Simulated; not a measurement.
# Single-point calculation, with input and output: AlNi

AlNi (2 atoms in the cell), computed with DFT, PBEsol, plane waves, PAW, no spin polarisation.

The structure derives from a Materials Project entry. Figures and captions count atoms from 1; the log counts them from 0 in places.

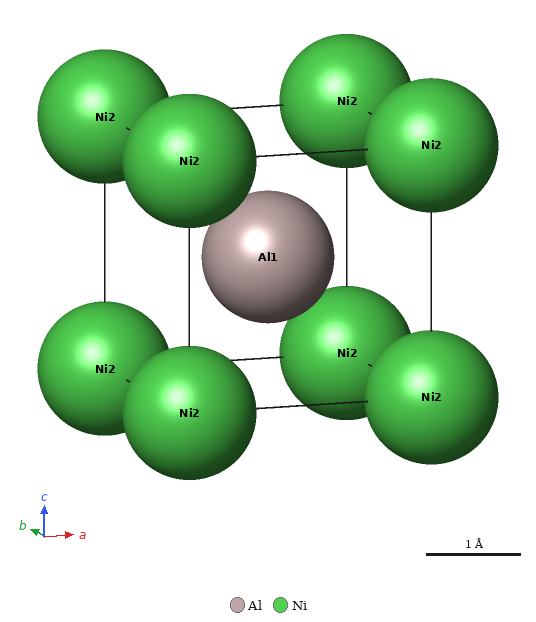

The structure as given in the input (spheres-only view of the cell of the calculation, seen slightly off an axis; atoms are numbered from 1 in the order of the input).

### Input file
```yaml
crystal:
  lattice:
    - [2.7564020833, 0.0, 0.0]
    - [0.0, 2.7564020833, 0.0]
    - [0.0, 0.0, 2.7564020833]
  atoms:
    - { symbol: Al, position: [0.5, 0.5, 0.5] }
    - { symbol: Ni, position: [0.0, 0.0, 0.0] }
basis:
  ecutwfc: 420
kpoints:
  mp_grid: { grid: [14, 14, 14], shift: [0.5, 0.5, 0.5] }
hamiltonian:
  xc: pbesol
scf:
  occupations: { method: gaussian, width: 0.1 }
  convergence: { dr2_threshold: 1.0e-11 }
output:
  forces: true
  eigenvalues: true
  stress: true
```

Command:
```bash
dft run input.yaml --threads 1 --pin off --max-ram 2560MiB --backend cpu --events-out ev --progress --plain --runs-dir out
```

### Log
```
Engine: dft, x86_64-unknown-linux-gnu
Pseudopotentials: kind: paw
Pseudopotential: Al, paw, valence charge 3, recommended cutoff 420 eV (normal), Al.paw
Pseudopotential: Ni, paw, valence charge 18, recommended cutoff 420 eV (normal), Ni.paw
Functional definition: PBEsol
  exchange = pbesol_x
  correlation = pbesol_c
Crystal: 2 atoms, lattice volume = 20.942 Å³
Basis set: ecut = 420 eV, 437 PW (Γ), exchange–correlation on 40×40×40 points (8 copies of the dense FFT grid, shifted against one another)
Bands: 15, of which v1, the nominal top of the filled ones, is band 11 counted from 1 (10 counted from 0)
Symmetry: 48 space group operations
Space group: Pm-3m (ITA 221), of the structure as read, at distance tolerance 2.8e-5 Å
k-points: 84 of 2744
Non-local potential: Al, projectors of the file, l = 0: 2, l = 1: 2, l = 2: 1
Non-local potential: Ni, projectors of the file, l = 0: 3, l = 1: 2, l = 2: 3, l = 3: 1
PAW form: soft (Blöchl's): semilocal exchange-correlation on the pseudo side does not see the compensation charge
PAW frozen core: Al, regenerated for the run's functional, and the local potential with it (the file was generated under x = pbe(κ = 0.804, μ = 0.2195149727645171), c = pbe(β = 0.06672455060314922))
PAW frozen core: Ni, regenerated for the run's functional, and the local potential with it (the file was generated under x = pbe(κ = 0.804, μ = 0.2195149727645171), c = pbe(β = 0.06672455060314922))
PAW one-centre angular grid: Al, 110 points (default); XC on 64 Gauss nodes
PAW one-centre angular grid: Ni, 590 points (default); XC on 64 Gauss nodes
Initial density: superposition of atomic densities (neutral atoms: chi_scale 0, normalization atom), corrected by the library's trained network
Initial wavefunctions: pseudopotential atomic-orbital guess
Functional: x = pbesol(κ = 0.804, μ = 0.12345679012345678), c = pbesol(β = 0.046)
SCF iter   1: F=—  HF=-6330.701903 eV  |F-HF|=—  |Δ(HF+E_count)|=         —  Δρ=2.46e-2  dr2=7.36e-2  ethr=1.77e-3  ⟨swp⟩=4.9  Hψ=5765  notcnv=0
preconditioner: auto → none  [metal: Δε(μ)=0.035 eV  Ē_g=10.704 eV  σ=0.100 eV  W_gap=0.19  n_scr=6 (ndim 8)  ℏωp=29.3 eV  f_vac=0.000  D(μ)=0.57/eV (n_scr^D=0)  sad-step TF]
SCF iter   2: F=—  HF=-6330.692913 eV  |F-HF|=—  |Δ(HF+E_count)|=   8.99e-3  Δρ=9.21e-3  dr2=1.21e-2  ethr=3.51e-4  ⟨swp⟩=2.0  Hψ=2251  notcnv=0  defer=31
SCF iter   3: F=—  HF=-6330.691269 eV  |F-HF|=—  |Δ(HF+E_count)|=   1.64e-3  Δρ=1.58e-3  dr2=3.78e-4  ethr=5.75e-5  ⟨swp⟩=1.1  Hψ=1232  notcnv=0  defer=32
SCF iter   4: F=—  HF=-6330.691210 eV  |F-HF|=—  |Δ(HF+E_count)|=   5.90e-5  Δρ=1.06e-4  dr2=3.70e-7  ethr=1.80e-6  ⟨swp⟩=1.4  Hψ=1309  notcnv=0  defer=32
SCF iter   5: F=—  HF=-6330.691256 eV  |F-HF|=—  |Δ(HF+E_count)|=   4.63e-5  Δρ=6.76e-6  dr2=7.10e-9  ethr=1.76e-9  ⟨swp⟩=2.0  Hψ=2084  notcnv=0  defer=32
SCF iter   6: F=—  HF=-6330.691256 eV  |F-HF|=—  |Δ(HF+E_count)|=   1.65e-9  Δρ=1.94e-6  dr2=5.07e-10  ethr=3.38e-11  ⟨swp⟩=2.3  Hψ=1904  notcnv=0  defer=32
SCF iter   7: F=-6330.691256 eV  HF=-6330.691256 eV  |F-HF|=3.64e-12  |Δ(HF+E_count)|=  6.37e-11  Δρ=1.17e-7  dr2=1.96e-12  ethr=1.00e-12  ⟨swp⟩=5.9  Hψ=6054  notcnv=0
SCF 1 converged in 7 iterations: F = -6330.691256 eV  dr2 = 1.96e-12
  greatest PAW one-centre occupation: 1.001 electrons in one spin orbital (limit 2), on the Ni atom at site 1 (counted from 0), in its partial waves of l = 1
SCF converged after 7 iterations
Free energy (F): -6330.691256 eV
Harris-Foulkes:  -6330.691256 eV  (|F-HF|=3.64e-12)
Internal energy: -6330.688386 eV  (E = F + TS)
E sigma→0 (E₀):  -6330.689821 eV
Entropy (-TS):   -0.002870 eV (-1.435 meV/atom)
Fermi energy:    16.277182 eV
--- Per-component energies (eV) ---
  E_band       = -295.712194
  E_kinetic    = 316.904793
  E_local      = -4257.826911  (includes V_loc(G=0)·N_el)
  E_nonlocal   = 648.348750
  E_hartree    = 1836.132430
  E_xc         = -128.074009
  E_vxc        = -143.941730  (∫ρ·V_xc dr)
  E_paw        = -2052.259871  (= ΣΔE_a)
  E_vpaw       = -531.462615  (= ΣTr[D̂ρ^β])
  E_aug_tail   = 0.000539  (compensation charges beyond the density's cutoff)
  E_ewald      = -2694.130533
  E_core_change = 0.216428  (= ΣΔE_core)
  E_smearing   = -0.002870  (= −TS)
  E_closure    = -0.000000  (closes the sum)
  Σ components = -6330.691256   (vs F -6330.691256, Δ=0.00e0)
--- Forces (eV/Å), atoms counted from 1 ---
  atom   1  Al     0.00000000    -0.00000000    -0.00000000
  atom   2  Ni    -0.00000000     0.00000000    -0.00000000
  max |Σ_I F_I| component: 1.48e-31 eV/Å
--- Stress (GPa, compression-positive) ---
       24.819895      -0.000000       0.000000
       -0.000000      24.819895       0.000000
        0.000000      -0.000000      24.819895
  P = ⅓ Tr σ = 24.8199 GPa (248.199 kbar)
--- Band table (eV; the first three rows and the last of 84) ---
  k-point 0: bands = ["-87.0685", "-47.6167", "-47.6167", "-47.6167", "4.1795", "12.3270", "12.3270", "14.4039", "14.4124", "14.4124", "21.9618", "21.9618", "22.2563", "25.2980", "25.2980"]
  k-point 1: bands = ["-87.0682", "-47.6206", "-47.6164", "-47.6164", "4.3854", "12.3158", "12.3801", "14.3099", "14.3165", "14.4216", "20.4354", "22.2010", "22.4744", "25.3125", "26.7357"]
  k-point 2: bands = ["-87.0677", "-47.6277", "-47.6159", "-47.6159", "4.7934", "12.2414", "12.4781", "14.1480", "14.1526", "14.4412", "18.7525", "22.6421", "22.9708", "25.3496", "28.1416"]
  k-point 83: bands = ["-87.0603", "-47.6489", "-47.6489", "-47.6489", "11.3809", "11.4754", "11.4754", "15.0318", "15.0318", "17.5039", "18.1191", "18.1191", "20.9202", "21.5088", "21.5088"]
```

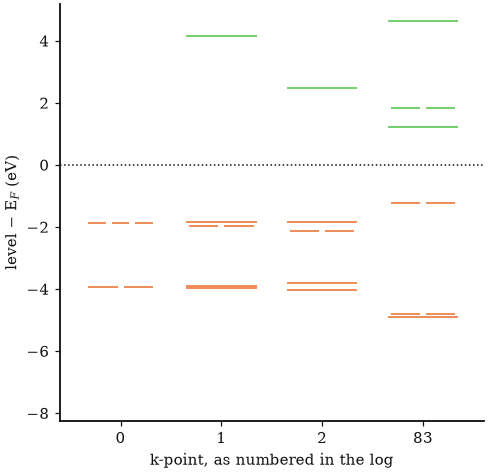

Kohn–Sham levels near the Fermi level (dotted) at the few k-points that the log prints; levels within 0.02 eV of each other stand side by side. The system is metallic on the full mesh.

### Key numbers

| quantity | value |
| --- | --- |
| outcome | converged |
| space group (tolerance 0.01 Å) | Pm-3m (221) |
| electrons treated | 21 |
| free energy | −6330.6913 eV |
| Fermi energy | 16.277 eV |
| gap on the k-point mesh | none (metallic) |
| pressure | 24.82 GPa |
| largest force (length of the vector) | under 0.001 eV/Å |
| hardware | 1 thread of Intel Xeon @ 2.50GHz (Skylake/Cascade Lake), 192 GiB of memory available, shared host |
| wall time | 2.3 s |
| peak memory | 0.37 GiB |

Settings chosen away from the usual ones: kpoints.mp_grid.shift set to [0.5, 0.5, 0.5]; scf.convergence.dr2_threshold set to 1e-11. The run has no spin polarisation, so a magnetic state may lie lower. The cell is under a pressure of 25 GPa at this level, so it is not at its equilibrium volume.
